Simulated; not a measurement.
# SrO (Fm-3m): H_O, q = −1

One charge state (−1) of a hydrogen on a lattice site in SrO (Fm-3m), run in a cell of 54 host atoms with 1 O taken out and 1 H put in.

Method: plane-wave PAW DFT, r2SCAN and PBEsol; relaxation and single points of a defect supercell at fixed charge in a uniform background.

### 1. The structure

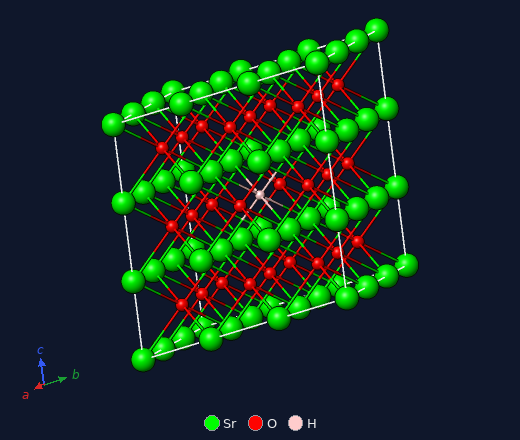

Start, viewed slightly off an axis; strontium green, oxygen red, hydrogen pink. Bonds to atoms that aren't drawn are left out. Some periodic images of atoms are drawn too.

The cell holds 54 atoms: 27 Sr, 26 O and 1 H. Cell: a = 10.947 Å, b = 10.947 Å, c = 10.947 Å, α = 60.0°, β = 60.0°, γ = 60.0°. It derives from SrO (space group Fm-3m). Nearest the centre at fractional (0.667, 0.667, 0.333): H52 at 0.00 Å, Sr27 at 2.58 Å, Sr33 at 2.58 Å, Sr31 at 2.58 Å, Sr43 at 2.58 Å, Sr45 at 2.58 Å, Sr49 at 2.58 Å, O46 at 3.65 Å. The cell carries charge −1.

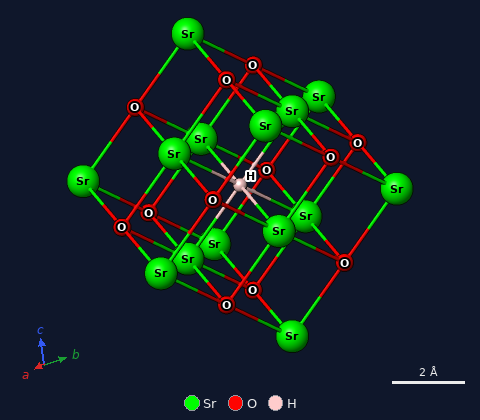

The atoms within 5 Å of the centre.

As a file:

```xyz
54
Lattice="0.0000 7.7404 7.7404 7.7404 0.0000 7.7404 7.7404 7.7404 0.0000" Properties=species:S:1:pos:R:3 pbc="T T T"
Sr    2.5801    2.5801    2.5801
O     0.0000    0.0000    0.0000
Sr    5.1603    5.1603    2.5801
O     2.5801    2.5801    0.0000
Sr    7.7404    7.7404    2.5801
O     5.1603    5.1603    0.0000
Sr    5.1603    2.5801    5.1603
O     2.5801    0.0000    2.5801
Sr    7.7404    5.1603    5.1603
O     5.1603    2.5801    2.5801
Sr   10.3205    7.7404    5.1603
O     7.7404    5.1603    2.5801
Sr    7.7404    2.5801    7.7404
O     5.1603    0.0000    5.1603
Sr   10.3205    5.1603    7.7404
O     7.7404    2.5801    5.1603
Sr   12.9007    7.7404    7.7404
O    10.3205    5.1603    5.1603
Sr    2.5801    5.1603    5.1603
O     0.0000    2.5801    2.5801
Sr    5.1603    7.7404    5.1603
O     2.5801    5.1603    2.5801
Sr    7.7404   10.3205    5.1603
O     5.1603    7.7404    2.5801
Sr    5.1603    5.1603    7.7404
O     2.5801    2.5801    5.1603
Sr    7.7404    7.7404    7.7404
O     5.1603    5.1603    5.1603
Sr   10.3205   10.3205    7.7404
O     7.7404    7.7404    5.1603
Sr    7.7404    5.1603   10.3205
O     5.1603    2.5801    7.7404
Sr   10.3205    7.7404   10.3205
O     7.7404    5.1603    7.7404
Sr   12.9007   10.3205   10.3205
O    10.3205    7.7404    7.7404
Sr    2.5801    7.7404    7.7404
O     0.0000    5.1603    5.1603
Sr    5.1603   10.3205    7.7404
O     2.5801    7.7404    5.1603
Sr    7.7404   12.9007    7.7404
O     5.1603   10.3205    5.1603
Sr    5.1603    7.7404   10.3205
O     2.5801    5.1603    7.7404
Sr    7.7404   10.3205   10.3205
O     5.1603    7.7404    7.7404
Sr   10.3205   12.9007   10.3205
O     7.7404   10.3205    7.7404
Sr    7.7404    7.7404   12.9007
O     5.1603    5.1603   10.3205
Sr   10.3205   10.3205   12.9007
H     7.7404    7.7404   10.3205
Sr   12.9007   12.9007   12.9007
O    10.3205   10.3205   10.3205
```

The host's dielectric constants go in as inputs: 3.86 for the electrons alone, 21.43 with the ions, computed on the host (DFPT, PBEsol, on the r2SCAN cell), and a cell off the functional's own equilibrium shifts the ionic part.

The cell's shortest repeat is 10.9 Å.

### 2. Relaxing the atoms, r2SCAN

Each atom starts 0.05 Å or so off its site in a random direction: a symmetric start keeps its symmetry, and would miss off-centre moves and Jahn–Teller distortions. Forces are taken at one point at (¼, ¼, ¼). The cell holds 1 electron more than the neutral one, with a uniform background that keeps it neutral on the whole.

Contents of qm1.relax/input.yaml:

```yaml
crystal:
  lattice:
    - [0.0, 2.58013597, 2.58013597]
    - [2.58013597, 0.0, 2.58013597]
    - [2.58013597, 2.58013597, 0.0]
  atoms:
    - { symbol: Sr, position: [0.5, 0.5, 0.5] }
    - { symbol: O, position: [0.0, 0.0, 0.0] }
  supercell: [3, 3, 3]
  defects: [{ substitution: { at: 51, symbol: H } }]
total_charge: -1
basis:
  ecutwfc: 500
  xc_grid: 2
hamiltonian:
  xc: r2scan
  pseudopotentials: { kind: paw, paw: { folder: soft_1 } }
kpoints:
  mp_grid: { grid: [1, 1, 1], shift: [0.25, 0.25, 0.25] }
scf:
  occupations: { method: fixed }
  max_iter: 60
output:
  forces: true
  charged_corrections: { epsilon: 3.86, static_epsilon: 21.43 }
relax:
  f_tol: 0.02
  max_steps: 80
  random_displacement: { amplitude: 0.05, seed: 9738 }
checkpoint:
  write: "../qm1.relax.run"
  compress: false
  write_wavefunctions: true
  write_every: 100000
```

On the command line:

```console
$ dft run input.yaml --threads 4 --pin off --max-ram 15073MiB --backend cpu --events-out ev --progress --plain --runs-dir out
```

Numbers of over 12 decimals in the logs are rounded to 6 here.

What it wrote:

```text
[... repeated set-up lines and file paths are left out, and long positions are rounded to six places ...]
Engine: dft, aarch64-unknown-linux-gnu
Pseudopotentials: kind: paw
Pseudopotential: Sr, paw, valence charge 10, recommended cutoff 500 eV (meta_gga), soft_1/Sr.paw
Pseudopotential: O, paw, valence charge 6, recommended cutoff 500 eV (meta_gga), soft_1/O.paw
Pseudopotential: H, paw, valence charge 1, recommended cutoff 500 eV (meta_gga), soft_1/H.paw
Functional definition: r2SCAN
  parameter k0 = 0.174
  parameter k1 = 0.065
  parameter a1 = 4.9479
  exchange = r2scan_x(k0 = k0, k1 = k1, a1 = a1)
  correlation = r2scan_c
Crystal: 54 atoms, lattice volume = 927.516 Å³
Basis set: ecut = 500 eV, 23505 PW (Γ), exchange–correlation on 160×160×160 points (8 copies of the dense FFT grid, shifted against one another)
Bands: 268, of which v1, the nominal top of the filled ones, is band 214 counted from 1 (213 counted from 0)
Symmetry: 1 space group operations
k-points: 1
Non-local potential: Sr, projectors of the file, l = 0: 3, l = 1: 2, l = 2: 2
Non-local potential: O, projectors of the file, l = 0: 2, l = 1: 2, l = 2: 1
Non-local potential: H, projectors of the file, l = 0: 2, l = 1: 1
PAW form: soft (Blöchl's): semilocal exchange-correlation on the pseudo side does not see the compensation charge
PAW frozen core: Sr, regenerated for the run's functional (the file was generated under x = pbe(κ = 0.804, μ = 0.219515), c = pbe(β = 0.066725))
PAW frozen core: O, regenerated for the run's functional (the file was generated under x = pbe(κ = 0.804, μ = 0.219515), c = pbe(β = 0.066725))
PAW one-centre angular grid: Sr, 302 points (default); XC on 160 Gauss nodes
PAW one-centre angular grid: O, 302 points (default); XC on 160 Gauss nodes
PAW one-centre angular grid: H, 302 points (default); XC on 160 Gauss nodes
Initial density: superposition of atomic densities (chi_scale 0.1, normalization cell, long waves kept (reshape's long-wave potential 0.31 eV rms))
Initial wavefunctions: pseudopotential atomic-orbital guess
Functional: x = r2scan, c = r2scan; τ floored in thin density (d = 2e-4 eV/Å³)
SCF iter   1: F=—  HF=-110865.611144 eV  |F-HF|=—  |Δ(HF+E_count)|=         —  Δρ=8.28e-2  dr2=5.94e1  dr2_τ=1.95e0  ethr=3.10e-3  ⟨swp⟩=12.0  Hψ=1560  notcnv=0  defer=52
preconditioner: auto → Resta (q_TF=auto, 2.398 Å⁻¹)  ε∞=3.2  [insulator: Δε(μ)=0.143 eV  Ē_g=15.962 eV  n_scr=180 (ndim 8)  ℏωp=23.6 eV  f_vac=0.000  ε∞_Penn≈3.2]
SCF iter   2: F=—  HF=-110861.725585 eV  |F-HF|=—  |Δ(HF+E_count)|=    3.89e0  Δρ=3.29e-2  dr2=1.21e1  dr2_τ=1.93e0  ethr=3.10e-3  ⟨swp⟩=8.0  Hψ=571  notcnv=0  defer=52
SCF iter   3: F=—  HF=-110861.081158 eV  |F-HF|=—  |Δ(HF+E_count)|=   6.44e-1  Δρ=1.56e-2  dr2=2.62e0  dr2_τ=9.75e-2  ethr=2.83e-3  ⟨swp⟩=4.0  Hψ=351  notcnv=0  defer=52
SCF iter   4: F=—  HF=-110862.037570 eV  |F-HF|=—  |Δ(HF+E_count)|=   9.56e-1  Δρ=4.38e-3  dr2=3.38e-1  dr2_τ=1.65e-2  ethr=6.12e-4  ⟨swp⟩=5.0  Hψ=586  notcnv=0  defer=52
SCF iter   5: F=—  HF=-110862.036676 eV  |F-HF|=—  |Δ(HF+E_count)|=   8.94e-4  Δρ=1.99e-3  dr2=1.08e-1  dr2_τ=3.04e-3  ethr=7.89e-5  ⟨swp⟩=6.0  Hψ=312  notcnv=0  defer=52
SCF iter   6: F=—  HF=-110862.041991 eV  |F-HF|=—  |Δ(HF+E_count)|=   5.32e-3  Δρ=1.75e-3  dr2=7.30e-2  dr2_τ=1.05e-3  ethr=2.52e-5  ⟨swp⟩=6.0  Hψ=312  notcnv=0  defer=52
SCF iter   7: F=—  HF=-110862.039822 eV  |F-HF|=—  |Δ(HF+E_count)|=   2.17e-3  Δρ=1.11e-3  dr2=2.95e-2  dr2_τ=2.52e-4  ethr=1.71e-5  ⟨swp⟩=2.0  Hψ=224  notcnv=0  defer=52
SCF iter   8: F=—  HF=-110862.038878 eV  |F-HF|=—  |Δ(HF+E_count)|=   9.44e-4  Δρ=3.80e-4  dr2=3.36e-3  dr2_τ=3.60e-5  ethr=6.89e-6  ⟨swp⟩=4.0  Hψ=228  notcnv=0  defer=52
SCF iter   9: F=—  HF=-110862.041255 eV  |F-HF|=—  |Δ(HF+E_count)|=   2.38e-3  Δρ=8.10e-4  dr2=1.43e-2  dr2_τ=1.95e-4  ethr=7.84e-7  ⟨swp⟩=5.0  Hψ=353  notcnv=0  defer=52  recentre
SCF iter  10: F=—  HF=-110862.040861 eV  |F-HF|=—  |Δ(HF+E_count)|=   3.95e-4  Δρ=3.16e-4  dr2=1.88e-3  dr2_τ=5.46e-5  ethr=7.84e-7  ⟨swp⟩=4.0  Hψ=303  notcnv=0  defer=52
SCF iter  11: F=—  HF=-110862.040801 eV  |F-HF|=—  |Δ(HF+E_count)|=   5.98e-5  Δρ=9.75e-5  dr2=2.34e-4  dr2_τ=2.84e-6  ethr=4.39e-7  ⟨swp⟩=2.0  Hψ=222  notcnv=0  defer=52
SCF iter  12: F=—  HF=-110862.040810 eV  |F-HF|=—  |Δ(HF+E_count)|=   8.87e-6  Δρ=1.19e-4  dr2=3.79e-4  dr2_τ=3.54e-6  ethr=5.47e-8  ⟨swp⟩=2.0  Hψ=301  notcnv=0  defer=52
SCF iter  13: F=—  HF=-110862.040797 eV  |F-HF|=—  |Δ(HF+E_count)|=   1.22e-5  Δρ=3.22e-5  dr2=1.82e-5  dr2_τ=7.63e-7  ethr=5.47e-8  ⟨swp⟩=1.0  Hψ=286  notcnv=0  defer=52
SCF iter  14: F=—  HF=-110862.040801 eV  |F-HF|=—  |Δ(HF+E_count)|=   3.91e-6  Δρ=2.54e-5  dr2=1.57e-5  dr2_τ=1.55e-7  ethr=2.34e-9  ⟨swp⟩=11.0  Hψ=1132  notcnv=0
SCF iter  15: F=-110862.040801 eV  HF=-110862.040801 eV  |F-HF|=4.06e-7  |Δ(HF+E_count)|=   2.44e-7  Δρ=7.11e-6  dr2=1.06e-6  dr2_τ=2.03e-8  ethr=2.34e-9  ⟨swp⟩=8.0  Hψ=793  notcnv=0
SCF 1 converged in 15 iterations: F = -110862.040801 eV  dr2 = 1.06e-6
  greatest PAW one-centre occupation: 0.989 electrons in one spin orbital (limit 2), on the Sr atom at site 50 (counted from 0), in its partial waves of l = 0
relax step   1: F+E_penalty+E_count = -110862.04080071 eV  Δ(F+E_penalty+E_count) = +0.000e0 eV  max|allowed force component| = 1.022e0 eV/Å  Δτ_max = 0.0000 Å  (15 SCF iters, dr2 threshold 1.00e-5 eV, accepted)
[... the SCF cycles and remarks between the steps are left out from here to the last step ...]
relax step   2: F+E_penalty+E_count = -110862.33190834 eV  Δ(F+E_penalty+E_count) = -2.911e-1 eV  max|allowed force component| = 9.007e-1 eV/Å  Δτ_max = 0.1967 Å  (7 SCF iters, dr2 threshold 6.53e-5 eV, accepted)
relax step   3: F+E_penalty+E_count = -110862.75895555 eV  Δ(F+E_penalty+E_count) = -4.270e-1 eV  max|allowed force component| = 2.383e-1 eV/Å  Δτ_max = 0.1170 Å  (6 SCF iters, dr2 threshold 5.07e-5 eV, accepted)
relax step   4: F+E_penalty+E_count = -110862.78218716 eV  Δ(F+E_penalty+E_count) = -2.323e-2 eV  max|allowed force component| = 4.047e-2 eV/Å  Δτ_max = 0.0316 Å  (6 SCF iters, dr2 threshold 3.97e-6 eV, accepted)
relax step   5: F+E_penalty+E_count = -110862.78475390 eV  Δ(F+E_penalty+E_count) = -2.567e-3 eV  max|allowed force component| = 2.343e-2 eV/Å  Δτ_max = 0.0096 Å  (6 SCF iters, accepted)
SCF iter   1: F=—  HF=-110862.781958 eV  |F-HF|=—  |Δ(HF+E_count)|=         —  Δρ=4.94e-4  dr2=2.67e-3  dr2_τ=1.48e-2  ethr=4.80e-6  ⟨swp⟩=6.0  Hψ=572  notcnv=0  defer=52
SCF iter   2: F=—  HF=-110862.783882 eV  |F-HF|=—  |Δ(HF+E_count)|=   1.92e-3  Δρ=2.23e-4  dr2=5.16e-4  dr2_τ=3.07e-5  ethr=6.23e-7  ⟨swp⟩=2.0  Hψ=499  notcnv=0  defer=52
SCF iter   3: F=—  HF=-110862.783852 eV  |F-HF|=—  |Δ(HF+E_count)|=   3.03e-5  Δρ=1.17e-4  dr2=1.15e-4  dr2_τ=1.59e-5  ethr=1.21e-7  ⟨swp⟩=3.0  Hψ=410  notcnv=0  defer=52
SCF iter   4: F=—  HF=-110862.783897 eV  |F-HF|=—  |Δ(HF+E_count)|=   4.55e-5  Δρ=3.37e-5  dr2=1.02e-5  dr2_τ=1.05e-6  ethr=2.70e-8  ⟨swp⟩=2.0  Hψ=404  notcnv=0  defer=52
SCF iter   5: F=—  HF=-110862.785656 eV  |F-HF|=—  |Δ(HF+E_count)|=   1.76e-3  Δρ=8.74e-6  dr2=8.32e-7  dr2_τ=1.10e-7  ethr=2.38e-9  ⟨swp⟩=3.0  Hψ=517  notcnv=0  defer=45
SCF iter   6: F=-110862.785656 eV  HF=-110862.785656 eV  |F-HF|=1.81e-8  |Δ(HF+E_count)|=   2.50e-7  Δρ=3.21e-6  dr2=7.00e-8  dr2_τ=5.04e-9  ethr=2.34e-11  ⟨swp⟩=4.0  Hψ=1004  notcnv=0
SCF 6 converged in 6 iterations: F = -110862.785656 eV  dr2 = 7.00e-8
relax step   6: F+E_penalty+E_count = -110862.78565577 eV  Δ(F+E_penalty+E_count) = -9.019e-4 eV  max|allowed force component| = 9.427e-3 eV/Å  Δτ_max = 0.0054 Å  (6 SCF iters, accepted)
NSCF: frozen V_eff on 1 k-points
the band table was solved once a step of the walk had ended and its energy, with any forces and stress, was formed, with the checks that follow a solve (1400 applications of the Hamiltonian). They found nothing against the state; [...]
iter 1 solved again at ethr=1.64e-11 eV; its pass at ethr=3.10e-3 eV (dr2=7.03e-8 eV) is discarded
SCF iter   1: F=—  HF=-110862.785656 eV  |F-HF|=—  |Δ(HF+E_count)|=         —  Δρ=3.21e-6  dr2=7.01e-8  dr2_τ=5.05e-9  ethr=1.64e-11  ⟨swp⟩=1.0  Hψ=747  notcnv=0
SCF iter   2: F=-110862.785656 eV  HF=-110862.785656 eV  |F-HF|=9.95e-9  |Δ(HF+E_count)|=   1.57e-8  Δρ=1.88e-6  dr2=2.74e-8  dr2_τ=1.61e-9  ethr=1.64e-11  ⟨swp⟩=4.0  Hψ=701  notcnv=0
SCF 7 converged in 2 iterations: F = -110862.785656 eV  dr2 = 2.74e-8
NSCF: frozen V_eff on 1 k-points
the band table was solved once a step of the walk had ended and its energy, with any forces and stress, was formed, with the checks that follow a solve (960 applications of the Hamiltonian). They found nothing against the state; [...]
SCF converged after 2 iterations
Free energy (F): -110862.785656 eV
Harris-Foulkes:  -110862.785656 eV  (|F-HF|=9.95e-9)
Internal energy: -110862.785656 eV  (E = F + TS)
E sigma→0 (E₀):  -110862.785656 eV
Fermi energy:    11.665341 eV
--- Per-component energies (eV) ---
  E_band       = -1937.054892
  E_kinetic    = 10815.520644
  E_local      = -24009.130608  (includes V_loc(G=0)·N_el)
  E_nonlocal   = 7620.054701
  E_hartree    = 6458.503458
  E_xc         = -6374.363216
  E_vxc        = -7367.890772  (∫ρ·V_xc dr)
  E_paw        = -77496.327632  (= ΣΔE_a)
  E_vpaw       = -2333.286577  (= ΣTr[D̂ρ^β])
  E_aug_tail   = 0.007131  (compensation charges beyond the density's cutoff)
  E_vtau       = 420.664515  (kinetic-family band-sum trace: ∫τ·v_τ [+ j·A + Jᵃ·Aᵃ] dr)
  E_ewald      = -27872.276686
  E_core_change = -4.773447  (= ΣΔE_core)
  E_smearing   = -0.000000  (= −TS)
  E_closure    = 0.000000  (closes the sum)
  E_deformation_potential = -18.508516  (in the stress; not in F)
  Σ components = -110862.785656   (vs F -110862.785656, Δ=0.00e0)
--- Forces (eV/Å), atoms counted from 1 ---
  atom   1  Sr     0.00069266     0.00560213     0.00322720
  atom   2  O      0.00559553    -0.00330108     0.00820816
  [... 24 atoms left out ...]
  atom  27  Sr    -0.00137851     0.00797825    -0.00039039
  [... 3 atoms left out ...]
  atom  31  Sr    -0.00050038     0.00022284     0.00428015
  [... 1 atom left out ...]
  atom  33  Sr    -0.00309947    -0.00005823    -0.00100965
  [... 2 atoms left out ...]
  atom  36  O      0.00013252    -0.00146116    -0.00223673
  [... 6 atoms left out ...]
  atom  43  Sr     0.00049190     0.00018898    -0.00551217
  [... 1 atom left out ...]
  atom  45  Sr    -0.00937608     0.00161583    -0.00395288
  [... 2 atoms left out ...]
  atom  48  O      0.00068557     0.00131360     0.00006536
  atom  49  Sr    -0.00784987    -0.00243765    -0.00633635
  [... 2 atoms left out ...]
  atom  52  H     -0.00129512    -0.00010219    -0.00181301
  [... 1 atom left out ...]
  atom  54  O      0.00116892    -0.00128842     0.00203613
  max |Σ_I F_I| component: 2.92e-3 eV/Å
--- Charged-cell corrections in eV (Makov–Payne, q = -1.000 e, ε = 21.430) ---
  F (periodic)     = -110862.785656  (uncorrected; the corrections below are reported, never added to it)
  E_corr1          = +0.099502  (monopole, q²α_M/2εL)
  F Makov-Payne    = -110862.686154  (F + E_corr1; no measured alignment; for a localised charge, not one spread in a band: unchecked)
  no potential alignment in this run, which stands beside a crystal: run the host's input off dft write-host-input, and read the two finished runs by dft place-levels (neither reads a slab, a wire or a sheet, whose cell leaves a vacuum)
--- Band table (eV) ---
  k-point 0: bands = ["-25.9807", "-25.9530", "-25.9368", "-25.9294", [... 260 left out ...] "15.4466", "15.4489", "15.5066", "15.7029"]
--- Relaxed structure (6 steps of the walk, 6 accepted, 0 SCFs on fresh bases) ---
  F+E_penalty+E_count = -110862.78565577 eV   max|allowed force component| = 9.427e-3 eV/Å
  atoms:
    - { symbol: Sr, position: [0.167551, 0.167520, 0.165585] }
    - { symbol: O, position: [0.000409, -0.002445, 0.001101] }
    [... 24 atoms left out ...]
    - { symbol: Sr, position: [0.494310, 0.493891, 0.505396] }
    [... 3 atoms left out ...]
    - { symbol: Sr, position: [0.494989, 0.837554, 0.160957] }
    [... 1 atom left out ...]
    - { symbol: Sr, position: [0.494965, 0.838482, 0.506641] }
    [... 2 atoms left out ...]
    - { symbol: O, position: [0.334873, 0.665849, 0.666263] }
    [... 6 atoms left out ...]
    - { symbol: Sr, position: [0.841686, 0.492426, 0.159595] }
    [... 1 atom left out ...]
    - { symbol: Sr, position: [0.840279, 0.494312, 0.505829] }
    [... 2 atoms left out ...]
    - { symbol: O, position: [0.667693, 0.335086, 0.664229] }
    - { symbol: Sr, position: [0.841114, 0.839301, 0.159996] }
    [... 2 atoms left out ...]
    - { symbol: H, position: [0.666889, 0.666113, 0.334040] }
    [... 1 atom left out ...]
    - { symbol: O, position: [0.668553, 0.665049, 0.665939] }
```

It took 2.2 min on 4 threads of Arm Neoverse V2, shared host; peak memory 2.2 GiB.

Step by step:

```
step  energy less that of the first step (eV)  largest force component (eV/Å)
   1                                   0.0000                          1.0219
   2                                  -0.2911                          0.9007
   3                                  -0.7182                          0.2383
   4                                  -0.7414                          0.0405
   5                                  -0.7440                          0.0234
   6                                  -0.7449                          0.0094
```

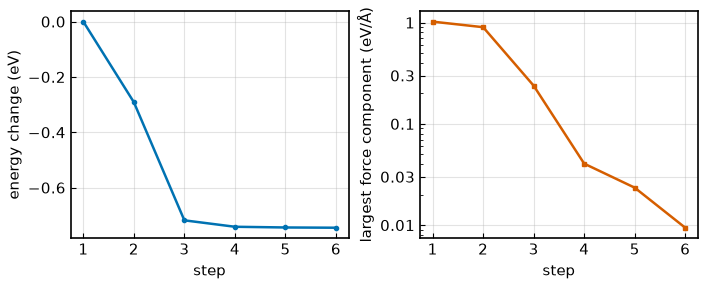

Energy and largest force along the relaxation.

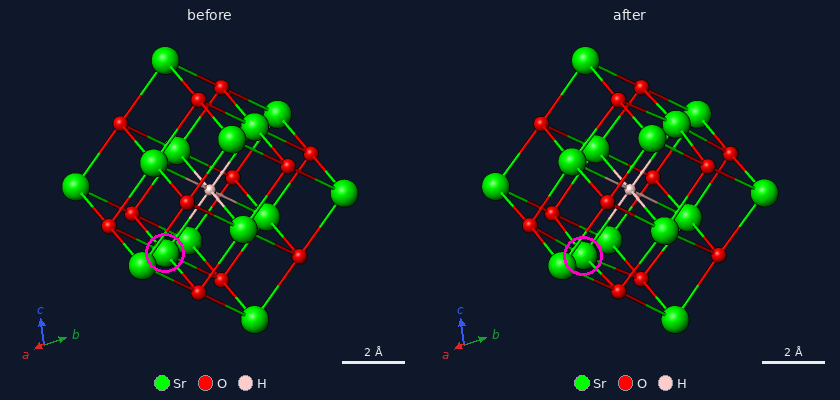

Before and after: the atoms that start within 5 Å of the centre. Sr43, which moves most, is ringed if it is among them.

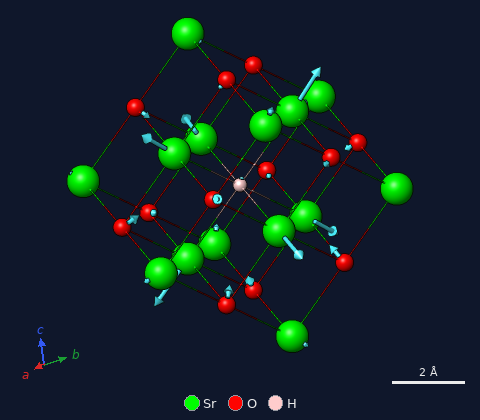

Displacements in the relaxation from the typed sites near the centre, exaggerated, the mean shift taken out; the longest in the cell stands for 0.11 Å.

The atoms that moved most (Å, from the sites as typed, ahead of the random displacement, the mean shift of all atoms taken out):

```
atom      dx      dy      dz  length
Sr43  -0.108   0.003   0.004   0.108
Sr49   0.000   0.001   0.104   0.104
Sr33   0.097   0.005  -0.001   0.097
Sr27   0.000  -0.010  -0.093   0.094
Sr45   0.007   0.092   0.008   0.092
Sr31  -0.006  -0.090  -0.008   0.091
 O38   0.008   0.024  -0.030   0.040
 O10   0.029  -0.023  -0.010   0.038
```

The largest force component ends at 0.0094 eV/Å, within the tolerance of 0.02 eV/Å. The energy fell by 0.74 eV, counted from the randomly displaced start.

Neighbours of H52 at the end:

| atom | distance (Å) |
| --- | --- |
| Sr27 | 2.669 |
| Sr33 | 2.670 |
| Sr31 | 2.670 |
| Sr45 | 2.672 |
| Sr49 | 2.689 |
| Sr43 | 2.695 |
| O38 | 3.613 |
| O10 | 3.617 |
| O48 | 3.619 |
| O16 | 3.619 |
| O14 | 3.621 |
| O22 | 3.622 |
| O50 | 3.623 |
| O40 | 3.631 |
| O46 | 3.634 |
| O36 | 3.636 |

(Part 1 of 2 ends here.)

[Logs are printed without paths, hosts, clocks, repeated set-up lines and the standing remarks that a program may print on its own settings, such as how far it seeks lower states.]

[Hosts, paths, dates, database ids (printed as entryN), source tags and the programs' standing remarks are cut or masked in the printed files.]

[A defect's name tells the site on which it was built; relaxed atoms can leave that site.]

[For some hosts the program warned that the k-mesh of the response run may be too coarse for force constants and the static dielectric constant; such warnings are not shown here.]
